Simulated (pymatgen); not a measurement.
# Neutron powder lines of LaPt₂Si₂

LaPt₂Si₂, tetragonal, space group P4/nmm (No. 129), a = 4.306 Å and c = 9.869 Å (computed by DFT). What is shown is a simulation from the crystal structure: neutrons of 1.494 Å, from 0° to 65°, kinematic theory, the atoms at rest. Lines under 0.5 % of the strongest are left out.

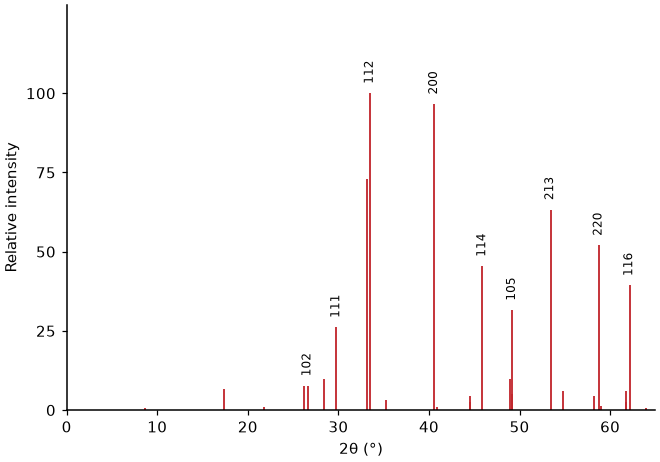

The strongest line is (112) at 2θ = 33.51°, which by Bragg's law belongs to a spacing of 2.591 Å. The next strongest, (200) at 40.60°, reaches 97 % of it. The first line, (001) at 8.68°, comes from the widest-spaced planes that reflect noticeably, 9.869 Å apart. The lines (002), (003) and (004) are orders of reflection by the same planes, stacked along the long c axis.

Run time: 1.5 s on 1 thread of Arm Neoverse V1, shared host (pymatgen, neutron powder pattern, LaSi2Pt2).
